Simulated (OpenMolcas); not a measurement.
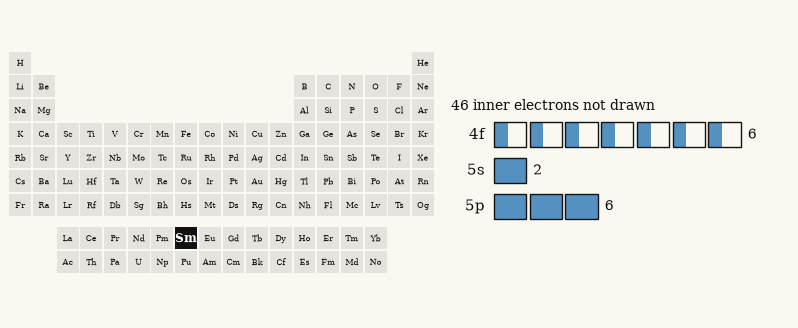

Left, the place of samarium in the periodic table; right, the outer shells of the leading configuration of the lowest level: a box for each of the 2l + 1 orbitals, shaded by the share of the shell that is filled, with the electron count at the right.

**Multiconfigurational calculation for Sm²⁺ (part 1 of 2)**

- system: Sm²⁺, among 3 point charges of −1 e at 2.34 Å, trigonal planar (D3h), whose field is part of the energies.
- method: state-averaged CASSCF, active space 6 electrons in the shell 4f, basis ANO-RCC-VDZP, DKH2 scalar Hamiltonian, spin-orbit coupling by RASSI with atomic mean-field integrals (OpenMolcas)

**The program's output (extracts)**
```
--- SEWARD ---
Basis set label: SM.ANO-RCC...7S6P4D2F1G.

      Electronic valence basis set:
      ------------------
      Associated Effective Charge  62.000000 au
      Associated Actual Charge     62.000000 au
      Nuclear Model: Point charge

      Shell  nPrim  nBasis  Cartesian Spherical Contaminant
         s      25       7        X
         p      22       6        X
         d      15       4                 X
         f      11       2                 X
         g       4       1                 X
                  Relativistic Douglas-Kroll-Hess integrals:
                    - DKH order of Hamiltonian: 2
                    - DKH order of Properties : 0
                  Atomic mean-field integrals
--- RASSCF ---
Wave function specifications:
      -----------------------------

      Number of closed shell electrons          54
      Number of electrons in active shells       6
      Max number of holes in RAS1 space          0
      Max nr of electrons in RAS3 space          0
      Number of inactive orbitals               27
      Number of active orbitals                  7
      Number of secondary orbitals              34
      Spin quantum number                      3.0
      State symmetry                             1
Orbital specifications:
      -----------------------

      Symmetry species                           1
                                                 a
      Frozen orbitals                            0
      Inactive orbitals                         27
      Active orbitals                            7
      RAS1 orbitals                              0
      RAS2 orbitals                              7
      RAS3 orbitals                              0
      Secondary orbitals                        34
      Deleted orbitals                           0
      Number of basis functions                 68
      Number of CSFs                             7
      Number of root(s) required                 7
      Iter CI   SX   CI       RASSCF       Energy    max ROT     max BLB   max BLB  Level Ln srch  Step   QN
          iter iter root      energy       change     param      element    value   shift minimum  type update
 Nr of preliminary CI iterations:   1
      Total energies have been shifted. Add               -10000.00 au
        1   1    9    0  -419.22967473    0.00E+00  -2.54E-02   27  42 1  7.33E-02*  0.70   0.00    SX    NO
        2   1    8    0  -419.23850627   -8.83E-03*  1.29E-02   18  42 1  3.58E-02*  0.60   0.00    SX    NO
        3   1    8    0  -419.24063057   -2.12E-03* -7.79E-03   27  42 1  1.95E-02*  0.66   0.00    SX    NO
        4   1    8    0  -419.24131750   -6.87E-04* -4.37E-03   18  42 1  1.18E-02*  0.62   0.00    SX    NO
        5   1    7    0  -419.24154287   -2.25E-04*  1.89E-03   18  42 1 -6.69E-03*  0.64   0.67    QN   YES
        6   1    7    0  -419.24165036   -1.07E-04*  2.42E-03   26  43 1 -2.09E-03*  0.64   1.19    QN   YES
        7   1    7    0  -419.24166656   -1.62E-05*  1.70E-03   25  47 1  8.03E-04*  0.64   1.71    LS   YES
        8   1    7    0  -419.24166991   -3.35E-06*  1.09E-03   27  42 1 -9.94E-04*  0.63   1.01    QN   YES
        9   1    6    0  -419.24167318   -3.27E-06*  6.85E-04   27  42 1 -3.36E-04*  0.64   1.63    LS   YES
       10   1    6    0  -419.24167375   -5.70E-07*  4.03E-04   26  43 1  4.00E-04*  0.64   1.00    QN   YES
       11   1    6    0  -419.24167419   -4.41E-07*  5.41E-04   26  43 1  2.40E-04*  0.64   2.35    LS   YES
       12   1    5    0  -419.24167441   -2.16E-07* -6.04E-05   26  38 1  8.02E-05   0.64   1.00    QN   YES
       13   1    5    0  -419.24167443   -1.75E-08* -6.97E-05   26  38 1  4.20E-05   0.64   1.97    QN   YES
       14   1    4    0  -419.24167443   -6.58E-09   1.07E-05   24  45 1  6.84E-06   0.64   1.04    QN   YES
      Convergence after 14 iterations
       15   1    4    0  -419.24167443   -2.35E-10   1.07E-05   24  45 1  3.91E-06   0.64   1.04    QN   YES
      Natural orbitals and occupation numbers for root  1
      sym 1:   0.000000   1.000000   1.000000   1.000000   1.000000   1.000000   1.000000
      Natural orbitals and occupation numbers for root  2
      sym 1:   0.000000   1.000000   1.000000   1.000000   1.000000   1.000000   1.000000
      Natural orbitals and occupation numbers for root  3
      sym 1:   1.000000  -0.000000   1.000000   1.000000   1.000000   1.000000   1.000000
::    RASSCF root number  1 Total energy: -10419.24597511
::    RASSCF root number  2 Total energy: -10419.24576639
::    RASSCF root number  3 Total energy: -10419.24129188
::    RASSCF root number  4 Total energy: -10419.24129188
::    RASSCF root number  5 Total energy: -10419.23935904
::    RASSCF root number  6 Total energy: -10419.23935904
::    RASSCF root number  7 Total energy: -10419.23867771
--- RASSCF ---
Wave function specifications:
      -----------------------------

      Number of closed shell electrons          54
      Number of electrons in active shells       6
      Max number of holes in RAS1 space          0
      Max nr of electrons in RAS3 space          0
      Number of inactive orbitals               27
      Number of active orbitals                  7
      Number of secondary orbitals              34
      Spin quantum number                      2.0
      State symmetry                             1
Orbital specifications:
      -----------------------

      Symmetry species                           1
                                                 a
      Frozen orbitals                            0
      Inactive orbitals                         27
      Active orbitals                            7
      RAS1 orbitals                              0
      RAS2 orbitals                              7
      RAS3 orbitals                              0
      Secondary orbitals                        34
      Deleted orbitals                           0
      Number of basis functions                 68
      Number of CSFs                           140
      Number of root(s) required               140
      Iter CI   SX   CI       RASSCF       Energy    max ROT     max BLB   max BLB  Level Ln srch  Step   QN
          iter iter root      energy       change     param      element    value   shift minimum  type update
 Nr of preliminary CI iterations:   1
        1   1    0    0-10419.04157594    0.00E+00   0.00E+00   31  56 1 -1.79E-02*  0.00   0.00    SX    NO
      Natural orbitals and occupation numbers for root  1
      sym 1:   0.762025   0.832803   0.902232   0.924515   0.901738   0.912652   0.764035
      Natural orbitals and occupation numbers for root  2
      sym 1:   0.762029   0.912657   0.901879   0.924512   0.902091   0.832803   0.764030
      Natural orbitals and occupation numbers for root  3
      sym 1:   0.912205   0.875125   0.814848   0.763515   0.794710   0.913951   0.925646
::    RASSCF root number  1 Total energy: -10419.14373278
::    RASSCF root number  2 Total energy: -10419.14373278
::    RASSCF root number  3 Total energy: -10419.14286382
::    RASSCF root number  4 Total energy: -10419.14286382
::    RASSCF root number  5 Total energy: -10419.14237117
::    RASSCF root number  6 Total energy: -10419.12912548
::    RASSCF root number  7 Total energy: -10419.12912548
::    RASSCF root number  8 Total energy: -10419.12912501
::    RASSCF root number  9 Total energy: -10419.12912501
::    RASSCF root number 10 Total energy: -10419.12906590
::    RASSCF root number 11 Total energy: -10419.12901438
::    RASSCF root number 12 Total energy: -10419.12895319
::    RASSCF root number 13 Total energy: -10419.12894902
::    RASSCF root number 14 Total energy: -10419.12894018
::    RASSCF root number 15 Total energy: -10419.12894018
::    RASSCF root number 16 Total energy: -10419.12886994
::    RASSCF root number 17 Total energy: -10419.12886994
::    RASSCF root number 18 Total energy: -10419.12884069
::    RASSCF root number 19 Total energy: -10419.12844750
::    RASSCF root number 20 Total energy: -10419.12844750
::    RASSCF root number 21 Total energy: -10419.12739336
::    RASSCF root number 22 Total energy: -10419.12739336
::    RASSCF root number 23 Total energy: -10419.12563032
::    RASSCF root number 24 Total energy: -10419.12563032
::    RASSCF root number 25 Total energy: -10419.12401836
::    RASSCF root number 26 Total energy: -10419.12399292
::    RASSCF root number 27 Total energy: -10419.12292334
::    RASSCF root number 28 Total energy: -10419.12292334
::    RASSCF root number 29 Total energy: -10419.12243925
::    RASSCF root number 30 Total energy: -10419.12243925
--- RASSCF ---
Wave function specifications:
      -----------------------------

      Number of closed shell electrons          54
      Number of electrons in active shells       6
      Max number of holes in RAS1 space          0
      Max nr of electrons in RAS3 space          0
      Number of inactive orbitals               27
      Number of active orbitals                  7
      Number of secondary orbitals              34
      Spin quantum number                      1.0
      State symmetry                             1
Orbital specifications:
      -----------------------

      Symmetry species                           1
                                                 a
      Frozen orbitals                            0
      Inactive orbitals                         27
      Active orbitals                            7
      RAS1 orbitals                              0
      RAS2 orbitals                              7
      RAS3 orbitals                              0
      Secondary orbitals                        34
      Deleted orbitals                           0
      Number of basis functions                 68
      Number of CSFs                           588
      Number of root(s) required               162
      Iter CI   SX   CI       RASSCF       Energy    max ROT     max BLB   max BLB  Level Ln srch  Step   QN
          iter iter root      energy       change     param      element    value   shift minimum  type update
 Nr of preliminary CI iterations:   1
        1   1    0    0-10419.03545256    0.00E+00   0.00E+00   31  56 1 -2.07E-02*  0.00   0.00    SX    NO
      Natural orbitals and occupation numbers for root  1
      sym 1:   0.830293   0.860323   0.870285   0.876020   0.870285   0.860323   0.832470
      Natural orbitals and occupation numbers for root  2
      sym 1:   0.820002   0.869753   0.857177   0.891114   0.871507   0.869748   0.820699
      Natural orbitals and occupation numbers for root  3
      sym 1:   0.820902   0.869829   0.857298   0.891114   0.871416   0.869672   0.819769
::    RASSCF root number  1 Total energy: -10419.05988717
::    RASSCF root number  2 Total energy: -10419.05979343
::    RASSCF root number  3 Total energy: -10419.05979343
::    RASSCF root number  4 Total energy: -10419.05629693
::    RASSCF root number  5 Total energy: -10419.05626583
::    RASSCF root number  6 Total energy: -10419.05626583
::    RASSCF root number  7 Total energy: -10419.05617058
::    RASSCF root number  8 Total energy: -10419.05617058
::    RASSCF root number  9 Total energy: -10419.05601894
::    RASSCF root number 10 Total energy: -10419.05598961
::    RASSCF root number 11 Total energy: -10419.05575829
::    RASSCF root number 12 Total energy: -10419.05575829
::    RASSCF root number 13 Total energy: -10419.05542133
::    RASSCF root number 14 Total energy: -10419.05542133
::    RASSCF root number 15 Total energy: -10419.05497986
::    RASSCF root number 16 Total energy: -10419.05497938
::    RASSCF root number 17 Total energy: -10419.05442460
::    RASSCF root number 18 Total energy: -10419.05442460
::    RASSCF root number 19 Total energy: -10419.05376017
::    RASSCF root number 20 Total energy: -10419.05376017
::    RASSCF root number 21 Total energy: -10419.05301390
::    RASSCF root number 22 Total energy: -10419.05301390
::    RASSCF root number 23 Total energy: -10419.05225016
::    RASSCF root number 24 Total energy: -10419.05225016
::    RASSCF root number 25 Total energy: -10419.05158174
::    RASSCF root number 26 Total energy: -10419.05158174
::    RASSCF root number 27 Total energy: -10419.05091737
::    RASSCF root number 28 Total energy: -10419.05091737
::    RASSCF root number 29 Total energy: -10419.05091062
::    RASSCF root number 30 Total energy: -10419.05091062
--- RASSCF ---
Wave function specifications:
      -----------------------------

      Number of closed shell electrons          54
      Number of electrons in active shells       6
      Max number of holes in RAS1 space          0
      Max nr of electrons in RAS3 space          0
      Number of inactive orbitals               27
      Number of active orbitals                  7
      Number of secondary orbitals              34
      Spin quantum number                      0.0
      State symmetry                             1
Orbital specifications:
      -----------------------

      Symmetry species                           1
                                                 a
      Frozen orbitals                            0
      Inactive orbitals                         27
      Active orbitals                            7
      RAS1 orbitals                              0
      RAS2 orbitals                              7
      RAS3 orbitals                              0
      Secondary orbitals                        34
      Deleted orbitals                           0
      Number of basis functions                 68
      Number of CSFs                           490
      Number of root(s) required               162
      Iter CI   SX   CI       RASSCF       Energy    max ROT     max BLB   max BLB  Level Ln srch  Step   QN
          iter iter root      energy       change     param      element    value   shift minimum  type update
 Nr of preliminary CI iterations:   1
        1   1    0    0-10418.98827210    0.00E+00   0.00E+00   31  56 1 -2.44E-02*  0.00   0.00    SX    NO
      Natural orbitals and occupation numbers for root  1
      sym 1:   0.836473   0.864819   0.859019   0.876104   0.859019   0.864819   0.839748
      Natural orbitals and occupation numbers for root  2
      sym 1:   0.612469   1.082253   0.758399   1.092875   0.758399   1.082253   0.613353
      Natural orbitals and occupation numbers for root  3
      sym 1:   0.549956   1.063032   0.799024   1.131363   0.987279   0.997757   0.471589
::    RASSCF root number  1 Total energy: -10419.02200449
::    RASSCF root number  2 Total energy: -10419.02016530
::    RASSCF root number  3 Total energy: -10419.02010889
::    RASSCF root number  4 Total energy: -10419.02010889
::    RASSCF root number  5 Total energy: -10419.01994226
::    RASSCF root number  6 Total energy: -10419.01994226
::    RASSCF root number  7 Total energy: -10419.01967457
::    RASSCF root number  8 Total energy: -10419.01967048
::    RASSCF root number  9 Total energy: -10419.01930991
::    RASSCF root number 10 Total energy: -10419.01930991
::    RASSCF root number 11 Total energy: -10419.01886618
::    RASSCF root number 12 Total energy: -10419.01886618
::    RASSCF root number 13 Total energy: -10419.01835437
::    RASSCF root number 14 Total energy: -10419.01835393
::    RASSCF root number 15 Total energy: -10419.01778902
::    RASSCF root number 16 Total energy: -10419.01778902
::    RASSCF root number 17 Total energy: -10419.01718968
::    RASSCF root number 18 Total energy: -10419.01718968
::    RASSCF root number 19 Total energy: -10419.01657552
::    RASSCF root number 20 Total energy: -10419.01657552
::    RASSCF root number 21 Total energy: -10419.01595460
::    RASSCF root number 22 Total energy: -10419.01595460
::    RASSCF root number 23 Total energy: -10419.01530606
::    RASSCF root number 24 Total energy: -10419.01530606
::    RASSCF root number 25 Total energy: -10419.01457285
::    RASSCF root number 26 Total energy: -10419.01457285
::    RASSCF root number 27 Total energy: -10419.01317138
::    RASSCF root number 28 Total energy: -10419.01316979
::    RASSCF root number 29 Total energy: -10419.01316979
::    RASSCF root number 30 Total energy: -10419.01316173
```

(Continued in part 2.) Outcome of the run: converged.

Timing: the OpenMolcas run behind this took 1.8 min of wall time on one thread of Arm Neoverse V1. Launch command: `OMP_NUM_THREADS=1 MOLCAS_MEM=2252 MOLCAS_PROJECT=a pymolcas a.inp > a.log`. The host was shared with other jobs.
